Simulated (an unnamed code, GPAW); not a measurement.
**BeI2 (model structure): what the settings do to the optical spectrum**

Settings are changed, step by step, from a base run on BeI2 (model structure). The cell was made here by substitution or stacking, whether or not such a phase is known. The cell is first relaxed with the unnamed code.

Program: GPAW 26.7.0. Level of theory: DFT, PBE, plane-wave PAW (GPAW data sets), scalar-relativistic, RPA, optical limit. Results are calculated unless marked as measured.

### Step 1. The structure

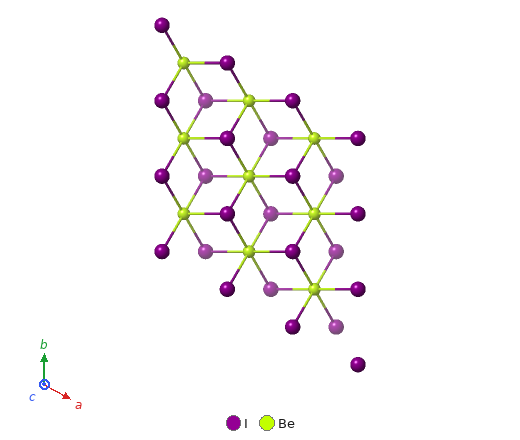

The starting structure, seen from above (iodine purple, beryllium green). 3×3×1 cells are drawn. Bonds to atoms that aren't drawn are left out. Some periodic images of atoms are drawn too.

The cell holds 3 atoms: 2 I and 1 Be. Its edges and angles: a = 3.740 Å, b = 3.740 Å, c = 30.015 Å, α = 90.0°, β = 90.0°, γ = 120.0°. All Mg replaced by Be in a single layer of MgI2. Vacuum lies along c. The height across the vacuum is the one that the program set for its solve, not the one typed.

### Step 2. Relaxation

The structure was built or cut out here, so it is relaxed before any spectrum is computed.

This step: DFT, PBE, plane-wave PAW, default files, scalar-relativistic, relaxation (unnamed code).

Input file input.yaml:

```yaml
crystal:
  lattice:
    - [3.7398329389, 0.0, 0.0]
    - [-1.8699164694, 3.238790331, 0.0]
    - [0.0, 0.0, 19.44]
  atoms:
    - { symbol: I, position: [0.0, 0.0, 0.57992526] }
    - { symbol: I, position: [0.6666666667, 0.3333333333, 0.42007474] }
    - { symbol: Be, position: [0.3333333333, 0.6666666667, 0.5] }
  periodic: [true, true, false]
kpoints:
  mp_grid: { grid: [7, 7, 1] }
scf:
  occupations: { method: fermi_dirac, width: 0.05 }
hamiltonian:
  xc: pbe
output:
  forces: true
  stress: true
relax:
  f_tol: 0.02
  max_steps: 50
  cell: {}
```

On the command line:

```bash
$ dft run input.yaml --threads 1 --pin off --max-ram 4096MiB --backend cpu --events-out ev --progress --plain --runs-dir out
```

Numbers of over 12 decimals in the logs are rounded to 6 here.

What it wrote:

```text
[...]
F+E_penalty+E_count = -15119.45698985 eV   max|allowed force component| = 1.339e-3 eV/Å   (the final SCF, on the basis selected at the relaxed cell)
  cell:  # Å, volume = 385.0541 Å³
    - [3.848810, -2.9708575993905216e-11, 0]
    - [-1.924405, 3.333167, 0]
    - [0, 0, 30.0149882176]
  atoms:
    - { symbol: I, position: [0, 0, 0.374251] }
    - { symbol: I, position: [0.666667, 0.333333, 0.273425] }
    - { symbol: Be, position: [0.333333, 0.666667, 0.323838] }
[key lines of the parts left out:]
SCF converged after 8 iterations
Free energy (F): -15119.456990 eV
Fermi energy:    -4.535060 eV
P = ½ c Tr σ = 0.0211 N/m
```

The job ended after 15 s (1 thread of AMD EPYC 9R45, shared host; peak memory 0.57 GiB).

With the open boundary the program solves in a cell lengthened to 30.0 Å along the normal; volumes below are of that cell.

Step by step:

```csv
step,energy less that of the first step (eV),largest force component (eV/Å),volume (Å³)
1,0.0000,0.1827,363.56
2,0.1533,1.4025,386.58
3,-0.0372,0.1396,374.43
4,-0.0486,0.0394,381.11
5,-0.0503,0.0013,385.05
6*,-0.0508,0.0013,385.05
```

Relaxation steps marked * repeat the geometry before them on a plane-wave basis chosen anew for their cell, so energy and pressure can jump there. Relaxation step 2 was tried and not accepted.

The run keeps the 12 symmetry operations that it works with, so distortions that break them were not tested.

```csv
cell as run,before,after,change
a (Å),3.740,3.849,+2.9 %
b (Å),3.740,3.849,+2.9 %
```

The atoms that moved most (Å, along periodic axes as changes of fractional coordinates times the final cell, across vacuum about the mean position):

```csv
atom,dx,dy,dz,length
I1,0.000,0.000,-0.041,0.041
I2,0.000,0.000,0.041,0.041
```

Final coordinates:

```xyz
3
Lattice="3.8488 0.0000 0.0000 -1.9244 3.3332 0.0000 0.0000 0.0000 30.0150" Properties=species:S:1:pos:R:3
I     0.0000    0.0000   11.2332
I     1.9244    1.1111    8.2068
Be    0.0000    2.2221    9.7200
```

The relaxation ends with a largest force component of 0.0013 eV/Å.

### Step 3. Ground state

First the ground state: is it a metal or has it a gap?

This step: DFT, PBE, plane-wave PAW (GPAW data sets), scalar-relativistic, ground state (GPAW 26.7.0).

The cell differs from the one that the last finished run ended in (c 30.015 → 19.440 Å).

Input file gs.py:

```python
from ase import Atoms
from ase.dft.bandgap import bandgap
from gpaw import GPAW, PW, FermiDirac

atoms = Atoms(['I', 'I', 'Be'],
              cell=[[3.848810172326, -0.000000000029, 0.000000000000],
                    [-1.924405086138, 3.333167383592, 0.000000000000],
                    [0.000000000000, 0.000000000000, 19.440000000000]],
              scaled_positions=[[0.000000000000, 0.000000000000, 0.577837010400],
                                [0.666666666667, 0.333333333333, 0.422162989600],
                                [0.333333333333, 0.666666666667, 0.500000000000]],
              pbc=[True, True, False])
atoms.calc = GPAW(mode=PW(450), xc='PBE', kpts={'size': (7, 7, 1), 'gamma': True},
                  occupations=FermiDirac(0.05), maxiter=150, txt='gs.txt')
print('energy (eV)', atoms.get_potential_energy())
print('Fermi level (eV)', atoms.calc.get_fermi_level())
print('valence electrons', atoms.calc.get_number_of_electrons())
print('gap (eV)', bandgap(atoms.calc, output=None)[0])
print('direct gap (eV)', bandgap(atoms.calc, direct=True, output=None)[0])
atoms.calc.write('gs.gpw')
```

On the command line:

```bash
$ OMP_NUM_THREADS=1 python gs.py
```

What it wrote:

```text
__  _  _
 | _ |_)|_||  |
 |__||  | ||/\| - 26.7.0

Versions:
  Python: 3.12.14
  ASE:    3.29.0
  Numpy:  2.5.5
  Scipy:  1.18.1
  Libxc:  7.0.0

Input parameters:
  mode=PW(ecut=450.000000),
  kpts=MonkhorstPack(size=(7, 7, 1), gamma=True),
  maxiter=150,
  occupations=Occupations(name='fermi-dirac', width=0.05, fixmagmom=False),
  xc=XC(name='PBE')

Diagonalizing LCAO Hamiltonian
Converting LCAO to pw mode

       I
[...]
|         10 |         2.175 |     0.000 |
|         11 |         2.175 |     0.000 |

Gap: 2.610 eV
Transition (v -> c):
  (s=0, k=1, n=7, [0.14, 0.00, 0.00]) -> (s=0, k=5, n=8, [0.43, 0.00, 0.00])
Direct/indirect transitions are different
Direct gap: 3.047 eV
Transition at: (s=0, k=5, n=7, [0.43, 0.00, 0.00])
vacuum-level: 3.288  # V

--- standard output ---
energy (eV) -7.586624
Fermi level (eV) -1.132592
valence electrons 16.0
gap (eV) 2.609640
direct gap (eV) 3.046854
[key lines of the parts left out:]
Converged in 9 steps
Free energy:      -7.586624
dipole moment: (-7.707883, -17.318655, 0.000225)  # |e|*Ang
```

Numbers from this step:

| Item | Value |
| --- | --- |
| energy | -7.587 eV |
| Fermi energy | -1.133 eV |
| gap on the k-mesh | 2.610 eV |
| direct gap on the mesh | 3.047 eV |
| electrons | 16 |

There is a gap, 2.61 eV on this mesh (points off the mesh can give less), so no carriers' term is needed.

### Step 4. Bands for the response

At the fixed density, many empty bands are solved on the mesh of the response, since the spectrum sums over them.

This step: DFT, PBE, plane-wave PAW (GPAW data sets), scalar-relativistic, bands at fixed density (GPAW 26.7.0).

Input file nscf.py:

```python
from ase.dft.bandgap import bandgap
from gpaw import GPAW, FermiDirac

calc = GPAW('gs.gpw').fixed_density(kpts={'size': (16, 16, 1), 'gamma': True}, nbands=54, convergence={'bands': 48},
                                    occupations=FermiDirac(0.001), txt='nscf.txt')
print('gap (eV)', bandgap(calc, output=None)[0])
print('direct gap (eV)', bandgap(calc, direct=True, output=None)[0])
print('top band over the Fermi level (eV)', min(calc.get_eigenvalues(kpt=k)[47] for k in range(len(calc.get_ibz_k_points()))) - calc.get_fermi_level())
calc.write('full.gpw', mode='all')
```

On the command line:

```bash
$ OMP_NUM_THREADS=1 python nscf.py
```

What it wrote:

```text
Diagonalizing LCAO Hamiltonian
Converting LCAO to pw mode
convergence criteria:
- Maximum integral of absolute [eigenst]ate change: 4e-08 eV^2 / valence electron
maximum number of iterations: 150

SCF iterations
|iter     |      energy | eigst |  dens |
|iter:   1||             | +3.71 |       |
|iter:   2||             | +2.32 |       |
|iter:   3||             | +1.27 |       |
[...]
|iter:  14||             | -6.63 |       |
|iter:  15||             | -7.04 |       |
|iter:  16||             | -7.48c|       |
SCF steps: 16
  __  _  _
 | _ |_)|_||  |
 |__||  | ||/\| - 26.7.0

Versions:
  Python: 3.12.14
  ASE:    3.29.0
  Numpy:  2.5.5
  Scipy:  1.18.1
  Libxc:  7.0.0

Input parameters:
  mode=PW(ecut=450.000000),
  convergence={'bands': 48},
  gpts=array([20, 20, 96]),
  kpts=MonkhorstPack(size=(16, 16, 1), gamma=True),
  maxiter=150,
  nbands=54,
  occupations=Occupations(name='fermi-dirac', width=0.001, fixmagmom=False),
  parallel={},
  xc=XC(name='PBE')

--- standard output ---
gap (eV) 2.526957
direct gap (eV) 3.001745
top band over the Fermi level (eV) 17.205691
```

Numbers from this step:

- gap on the k-mesh: 2.527 eV
- direct gap on the mesh: 3.002 eV

### Step 5. Dielectric function, RPA

Local fields let the induced charge screen the field inside the cell, which as a rule lowers ε, most along directions where the density is uneven.

This step: DFT, PBE, plane-wave PAW (GPAW data sets), scalar-relativistic, RPA, optical limit (GPAW 26.7.0).

Input file df.py:

```python
from gpaw.response.df import DielectricFunction

df = DielectricFunction('full.gpw', frequencies={'type': 'nonlinear', 'domega0': 0.03, 'omega2': 8},
                        ecut=80,
                        eta=0.1,
                        nbands=48,
                        truncation='2D',
                        txt='df.txt')
for direction in ['x', 'z']:
    df.get_polarizability(xc='RPA', direction=direction, filename=f'df_{direction}.csv')
```

On the command line:

```bash
$ OMP_NUM_THREADS=1 python df.py
```

What it wrote:

```text
Using integrator: PointIntegrator
NonLinearFrequencyDescriptor(from 0.000 to 33.197 eV, 408 points)
Nonperiodic BCs:  [False False  True]
Using integrator: PointIntegrator
NonLinearFrequencyDescriptor(from 0.000 to 33.197 eV, 408 points)
Nonperiodic BCs:  [False False  True]

Calculating chi0 body with:
    Ground state adapter containing:
    Number of spins: 1
    Number of kpoints: 256
    Number of irreducible kpoints: 30
    Number of completely occupied states: 8
    Number of partially occupied states: 8

    Linear response parametrization:
    q_c: [0.0, 0.0, 0.0]
[...]
Calculating chi0 optical extensions with:
    Ground state adapter containing:
    Number of spins: 1
    Number of kpoints: 256
    Number of irreducible kpoints: 30
    Number of completely occupied states: 8
    Number of partially occupied states: 8

    Linear response parametrization:
    Number of frequency points: 408
    Planewave cutoff: 80.0
    Number of bands: 48
    Number of planewaves: 395
    Broadening (eta): 0.1
Integrating chi0 head and wings.

Symmetries of q_c:
    Direct symmetries (Uq -> q): 6
    Indirect symmetries (TUq -> q): 6
In total 12 allowed symmetries.

30 groups of equivalent kpoints. 88.28125% reduction.

Integral kind: spectral function wings
```

Numbers from this step:

| Quantity | Value |
| --- | --- |
| static polarisability along x | 2.413 Å |
| strongest absorbance peak | 5.563 eV |
| peak absorbance | 19.76 % |

The absorbance of the free sheet, E ∥ x has structure finer than the step of the table below, so its rows give means over 1 eV, whole bins alone (the curve runs from 0 to 15.0 eV). Peaks (eV: height): 4.9: 18.5, 5.6: 19.8, 6.7: 17.1, 9.3: 9.17.

Values under the direct gap are tails of Lorentzian lines. The absorbance of the free sheet, E ∥ x by photon energy; means over each step:

```csv
photon energy (eV),"absorbance of the free sheet, E ∥ x (%)"
1,0.0112
2,0.0575
3,0.515
4,3.65
5,14.5
6,14.3
7,13.8
8,9.24
9,8.36
10,6.71
11,7.25
12,5.72
13,5.17
14,4.16
```

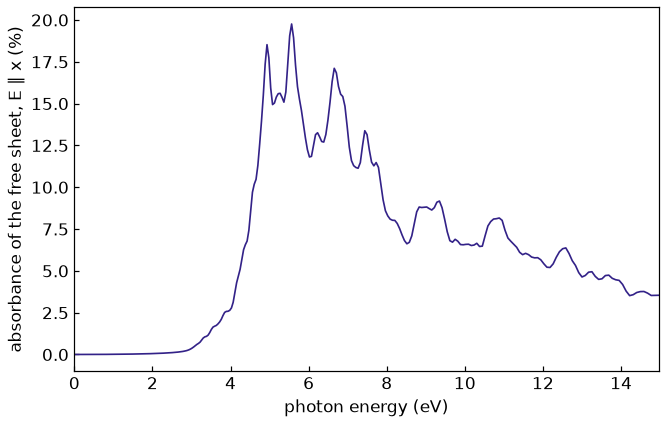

Absorbance of the free sheet, E ∥ x against photon energy.

### Step 6. Local-field cutoff, 15 eV

Local fields come from the short-wavelength part of the response; the cutoff sets how many plane waves describe it.

Input file df.py:

```python
from gpaw.response.df import DielectricFunction

df = DielectricFunction('full.gpw', frequencies={'type': 'nonlinear', 'domega0': 0.03, 'omega2': 8},
                        ecut=15,
                        eta=0.1,
                        nbands=48,
                        truncation='2D',
                        txt='df.txt')
for direction in ['z']:
    df.get_polarizability(xc='RPA', direction=direction, filename=f'df_{direction}.csv')
```

On the command line:

```bash
$ OMP_NUM_THREADS=1 python df.py
```

What it wrote:

```text
Using integrator: PointIntegrator
NonLinearFrequencyDescriptor(from 0.000 to 33.197 eV, 408 points)
Nonperiodic BCs:  [False False  True]
Using integrator: PointIntegrator
NonLinearFrequencyDescriptor(from 0.000 to 33.197 eV, 408 points)
Nonperiodic BCs:  [False False  True]

Calculating chi0 body with:
    Ground state adapter containing:
    Number of spins: 1
    Number of kpoints: 256
    Number of irreducible kpoints: 30
    Number of completely occupied states: 8
    Number of partially occupied states: 8

    Linear response parametrization:
    q_c: [0.0, 0.0, 0.0]
[...]
Calculating chi0 optical extensions with:
    Ground state adapter containing:
    Number of spins: 1
    Number of kpoints: 256
    Number of irreducible kpoints: 30
    Number of completely occupied states: 8
    Number of partially occupied states: 8

    Linear response parametrization:
    Number of frequency points: 408
    Planewave cutoff: 15.0
    Number of bands: 48
    Number of planewaves: 31
    Broadening (eta): 0.1
Integrating chi0 head and wings.

Symmetries of q_c:
    Direct symmetries (Uq -> q): 6
    Indirect symmetries (TUq -> q): 6
In total 12 allowed symmetries.

30 groups of equivalent kpoints. 88.28125% reduction.

Integral kind: spectral function wings
```

The local-field cutoff is low, so local fields may not be converged.

The Im polarisability per area has structure finer than the step of the table below, so its rows give means over 1 eV, whole bins alone (the curve runs from 0 to 15.0 eV). Peaks (eV: height): base run 14.2: 0.416; local-field cutoff, 15 eV 14.1: 0.350.

The runs together. Table of Im polarisability per area by photon energy; means over each step:

```csv
photon energy (eV),base run (Å),"local-field cutoff, 15 eV (Å)"
1,3.6e-4,3.5e-4
2,7.6e-4,7.4e-4
3,0.00131,0.00126
4,0.00262,0.00241
5,0.0108,0.0107
6,0.0417,0.0378
7,0.0667,0.0591
8,0.0966,0.0938
9,0.151,0.136
10,0.163,0.142
11,0.160,0.134
12,0.210,0.189
13,0.305,0.282
14,0.389,0.328
```

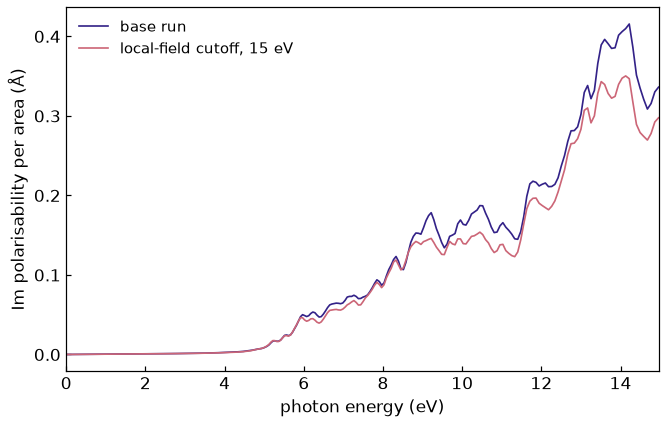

Im polarisability per area against photon energy.

### Step 7. Fewer bands

Transitions reach only as high as the empty bands summed, and the bands left out also lower the static response.

Input file df.py:

```python
from gpaw.response.df import DielectricFunction

df = DielectricFunction('full.gpw', frequencies={'type': 'nonlinear', 'domega0': 0.03, 'omega2': 8},
                        ecut=80,
                        eta=0.1,
                        nbands=21,
                        truncation='2D',
                        txt='df.txt')
for direction in ['x']:
    df.get_polarizability(xc='RPA', direction=direction, filename=f'df_{direction}.csv')
```

On the command line:

```bash
$ OMP_NUM_THREADS=1 python df.py
```

What it wrote:

```text
Using integrator: PointIntegrator
NonLinearFrequencyDescriptor(from 0.000 to 23.742 eV, 356 points)
Nonperiodic BCs:  [False False  True]
Using integrator: PointIntegrator
NonLinearFrequencyDescriptor(from 0.000 to 23.742 eV, 356 points)
Nonperiodic BCs:  [False False  True]

Calculating chi0 body with:
    Ground state adapter containing:
    Number of spins: 1
    Number of kpoints: 256
    Number of irreducible kpoints: 30
    Number of completely occupied states: 8
    Number of partially occupied states: 8

    Linear response parametrization:
    q_c: [0.0, 0.0, 0.0]
[...]
Calculating chi0 optical extensions with:
    Ground state adapter containing:
    Number of spins: 1
    Number of kpoints: 256
    Number of irreducible kpoints: 30
    Number of completely occupied states: 8
    Number of partially occupied states: 8

    Linear response parametrization:
    Number of frequency points: 356
    Planewave cutoff: 80.0
    Number of bands: 21
    Number of planewaves: 395
    Broadening (eta): 0.1
Integrating chi0 head and wings.

Symmetries of q_c:
    Direct symmetries (Uq -> q): 6
    Indirect symmetries (TUq -> q): 6
In total 12 allowed symmetries.

30 groups of equivalent kpoints. 88.28125% reduction.

Integral kind: spectral function wings
```

Numbers from this step:

```
static polarisability along x : 2.368 Å
strongest absorbance peak     : 4.941 eV
peak absorbance               : 18.35 %
```

[end of part 1 of 2]

[Machine, clock and banner lines and Python warnings are left out of the logs.]

[Logs are printed without paths, hosts, clocks, repeated set-up lines and the standing remarks that a program may print on its own settings, such as how far it seeks lower states.]

[Hosts, paths, dates, database ids (printed as entryN), source tags and the programs' standing remarks are cut or masked in the printed files.]
